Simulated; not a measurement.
# MgBr$_{2}$: single-point calculation

The run: single-point calculation of MgBr$_{2}$ (P-3m1, 3 atoms in the cell). Method and program: DFT, r2SCAN, PAW with the program's default frozen-core files, scalar-relativistic; levels at fixed fractional wave vectors of a strained or displaced cell, no spin polarisation.

The structure derives from an entry of the Crystallography Open Database. It belongs to a series of runs on one base structure; here: under 15 GPa. Figures and captions count atoms from 1; the log counts them from 0 in places.

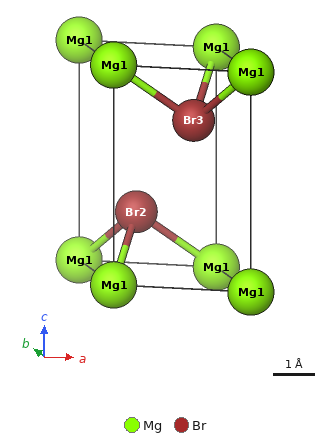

Figure 1. The input geometry (ball-and-stick view of the cell of the calculation, seen slightly off an axis; atoms are numbered from 1 in the order of the input).

Summary

| quantity | value |
| --- | --- |
| outcome | converged |
| space group (tolerance 0.01 Å) | P-3m1 (164) |
| electrons treated | 24 |
| free energy | −7516.5581 eV |
| Fermi energy | 6.021 eV |
| gap on the k-point mesh | 5.73 eV |
| pressure | 15.00 GPa |
| largest force (length of the vector) | 0.001 eV/Å |
| hardware | 1 thread of Arm Neoverse V1, 24 GiB of memory available, shared host |
| wall time | 5.9 s |
| peak memory | 0.43 GiB |

Remarks

The cell is under a pressure of 15.0 GPa at this level, so it is not at its equilibrium volume.

The input
```yaml
crystal:
  lattice:
    - [3.54722313291, 0.0, 0.0]
    - [-1.77361156646, 3.07198534599, 0.0]
    - [0.0, 0.0, 5.55602347808]
  atoms:
    - { symbol: Mg, position: [0.0, 0.0, 0.0] }
    - { symbol: Br, position: [0.333333333333, 0.666666666667, 0.26801752317] }
    - { symbol: Br, position: [0.666666666667, 0.333333333333, 0.73198247683] }
kpoints:
  mp_grid: { grid: [6, 6, 4] }
scf:
  occupations: { method: fixed }
  convergence: { dr2_threshold: 1.0e-10 }
hamiltonian:
  xc: r2scan
  pseudopotentials: { kind: paw }
output:
  forces: true
  stress: true
  eigenstates:
    kpoints:
      - [0.0, 0.0, 0.0]
      - [0.0, 0.0, -0.5]
      - [-0.5, 0.0, 0.0]
      - [-0.5, 0.5, 0.0]
      - [0.0, -0.5, 0.0]
      - [-0.5, 0.0, -0.5]
      - [-0.5, 0.5, 0.5]
      - [0.0, -0.5, 0.5]
  eigenvalues: true
```

Launched with:
```bash
dft run input.yaml --threads 1 --pin off --max-ram 3072MiB --backend cpu --events-out ev --progress --plain --runs-dir out
```

The program's output
```
Engine: dft, aarch64-unknown-linux-gnu
Pseudopotentials: kind: paw
Pseudopotential: Mg, paw, valence charge 10, recommended cutoff 500 eV (meta_gga), Mg.paw
Pseudopotential: Br, paw, valence charge 7, recommended cutoff 500 eV (meta_gga), Br.paw
Functional definition: r2SCAN
  parameter k0 = 0.174
  parameter k1 = 0.065
  parameter a1 = 4.9479
  exchange = r2scan_x(k0 = k0, k1 = k1, a1 = a1)
  correlation = r2scan_c
Crystal: 3 atoms, lattice volume = 60.544 Å³
Basis set: ecut = 500 eV, 1533 PW (Γ), exchange–correlation on 108×108×180 points (64 copies of the dense FFT grid, shifted against one another)
Bands: 16, of which v1, the nominal top of the filled ones, is band 12 counted from 1 (11 counted from 0)
Symmetry: 12 space group operations
Space group: P-3m1 (ITA 164), of the structure as read, at distance tolerance 3.9e-5 Å
k-points: 24 of 144
Non-local potential: Mg, projectors of the file, l = 0: 3, l = 1: 2, l = 2: 1
Non-local potential: Br, projectors of the file, l = 0: 2, l = 1: 2, l = 2: 2
PAW form: soft (Blöchl's): semilocal exchange-correlation on the pseudo side does not see the compensation charge
PAW frozen core: Mg, regenerated for the run's functional (the file was generated under x = pbe(κ = 0.804, μ = 0.2195149727645171), c = pbe(β = 0.06672455060314922))
PAW frozen core: Br, regenerated for the run's functional (the file was generated under x = pbe(κ = 0.804, μ = 0.2195149727645171), c = pbe(β = 0.06672455060314922))
PAW one-centre angular grid: Mg, 302 points (default); XC on 224 Gauss nodes
PAW one-centre angular grid: Br, 302 points (default); XC on 160 Gauss nodes
Initial density: superposition of atomic densities (neutral atoms: chi_scale 0, normalization atom), corrected by the library's trained network
Initial wavefunctions: pseudopotential atomic-orbital guess
Functional: x = r2scan, c = r2scan; τ floored in thin density (d = 2e-4 eV/Å³)
SCF iter   1: F=—  HF=-7516.493344 eV  |F-HF|=—  |Δ(HF+E_count)|=         —  Δρ=5.23e-3  dr2=1.20e-2  dr2_τ=1.41e-2  ethr=1.77e-3  ⟨swp⟩=5.3  Hψ=1907  notcnv=0  defer=45
preconditioner: auto → Resta (q_TF=auto, 2.338 Å⁻¹)  ε∞=3.0  [insulator: Δε(μ)=5.734 eV  Ē_g=13.658 eV  n_scr=22 (ndim 8)  ℏωp=19.1 eV  f_vac=0.003  ε∞_Penn≈3.0]
SCF iter   2: F=—  HF=-7516.558212 eV  |F-HF|=—  |Δ(HF+E_count)|=   6.49e-2  Δρ=2.50e-3  dr2=4.80e-3  dr2_τ=7.35e-5  ethr=5.02e-5  ⟨swp⟩=2.2  Hψ=922  notcnv=0  defer=46
SCF iter   3: F=—  HF=-7516.558103 eV  |F-HF|=—  |Δ(HF+E_count)|=   1.09e-4  Δρ=6.55e-4  dr2=1.67e-4  dr2_τ=3.48e-5  ethr=2.00e-5  ⟨swp⟩=2.4  Hψ=585  notcnv=0  defer=46
SCF iter   4: F=—  HF=-7516.558127 eV  |F-HF|=—  |Δ(HF+E_count)|=   2.36e-5  Δρ=1.87e-4  dr2=1.38e-5  dr2_τ=8.42e-7  ethr=6.96e-7  ⟨swp⟩=2.7  Hψ=689  notcnv=0  defer=46
SCF iter   5: F=—  HF=-7516.558123 eV  |F-HF|=—  |Δ(HF+E_count)|=   3.34e-6  Δρ=2.95e-5  dr2=4.37e-7  dr2_τ=1.71e-8  ethr=5.76e-8  ⟨swp⟩=2.1  Hψ=663  notcnv=0  defer=16
SCF iter   6: F=—  HF=-7516.558129 eV  |F-HF|=—  |Δ(HF+E_count)|=   5.71e-6  Δρ=2.99e-6  dr2=5.14e-9  dr2_τ=5.05e-10  ethr=1.82e-9  ⟨swp⟩=2.9  Hψ=709  notcnv=0  defer=1
SCF iter   7: F=—  HF=-7516.558129 eV  |F-HF|=—  |Δ(HF+E_count)|=   3.17e-9  Δρ=5.69e-7  dr2=2.23e-10  dr2_τ=3.97e-12  ethr=2.14e-11  ⟨swp⟩=2.5  Hψ=654  notcnv=0  defer=1
SCF iter   8: F=-7516.558129 eV  HF=-7516.558129 eV  |F-HF|=6.37e-12  |Δ(HF+E_count)|=  1.47e-10  Δρ=8.49e-8  dr2=4.94e-12  dr2_τ=1.03e-12  ethr=1.00e-12  ⟨swp⟩=7.2  Hψ=2069  notcnv=0
SCF 1 converged in 8 iterations: F = -7516.558129 eV  dr2 = 4.94e-12
  greatest PAW one-centre occupation: 1.000 electrons in one spin orbital (limit 2), on the Mg atom at site 0 (counted from 0), in its partial waves of l = 0
NSCF: frozen V_eff on 8 k-points
SCF converged after 8 iterations
Free energy (F): -7516.558129 eV
Harris-Foulkes:  -7516.558129 eV  (|F-HF|=6.37e-12)
Internal energy: -7516.558129 eV  (E = F + TS)
E sigma→0 (E₀):  -7516.558129 eV
Fermi energy:    6.020592 eV
--- Per-component energies (eV) ---
  E_band       = -354.158766
  E_kinetic    = 353.021111
  E_local      = -2080.790598  (includes V_loc(G=0)·N_el)
  E_nonlocal   = 237.291415
  E_hartree    = 730.741349
  E_xc         = -533.737646
  E_vxc        = -274.466130  (∫ρ·V_xc dr)
  E_paw        = -4836.617567  (= ΣΔE_a)
  E_vpaw       = -64.355475  (= ΣTr[D̂ρ^β])
  E_aug_tail   = -0.000001  (compensation charges beyond the density's cutoff)
  E_vtau       = 13.658236  (kinetic-family band-sum trace: ∫τ·v_τ [+ j·A + Jᵃ·Aᵃ] dr)
  E_ewald      = -1386.123597
  E_core_change = -0.342596  (= ΣΔE_core)
  E_smearing   = -0.000000  (= −TS)
  E_closure    = -0.000000  (closes the sum)
  Σ components = -7516.558129   (vs F -7516.558129, Δ=0.00e0)
--- Forces (eV/Å), atoms counted from 1 ---
  atom   1  Mg     0.00000000     0.00000000     0.00000000
  atom   2  Br    -0.00000000     0.00000000     0.00142701
  atom   3  Br     0.00000000    -0.00000000    -0.00142701
  max |Σ_I F_I| component: 9.25e-18 eV/Å
--- Stress (GPa, compression-positive) ---
       15.007112      -0.000000      -0.000000
       -0.000000      15.007112       0.000000
       -0.000000       0.000000      14.983984
  P = ⅓ Tr σ = 14.9994 GPa (149.994 kbar)
--- Band table (eV; the first three rows and the last of 24) ---
  k-point 0: bands = ["-71.2720", "-36.3810", "-36.3810", "-36.3754", "-9.9028", "-8.5014", "0.6348", "4.8890", "4.8890", "5.6430", "5.6430", "6.0206", "11.9751", "12.4797", "15.9067", "15.9067"]
  k-point 1: bands = ["-71.2720", "-36.3810", "-36.3810", "-36.3754", "-9.7345", "-8.7554", "1.2812", "4.9255", "4.9931", "4.9931", "5.5278", "5.5278", "12.5886", "12.8636", "15.6047", "15.6047"]
  k-point 2: bands = ["-71.2720", "-36.3810", "-36.3810", "-36.3754", "-9.2941", "-9.2774", "2.7728", "3.0945", "5.2279", "5.2279", "5.2819", "5.2819", "12.9570", "13.3431", "15.4868", "15.4868"]
  k-point 23: bands = ["-71.2715", "-36.3873", "-36.3873", "-36.3734", "-8.3694", "-8.3694", "1.6135", "1.6135", "2.0815", "2.3243", "5.0894", "5.0894", "13.5205", "13.5205", "14.2394", "15.7617"]
```
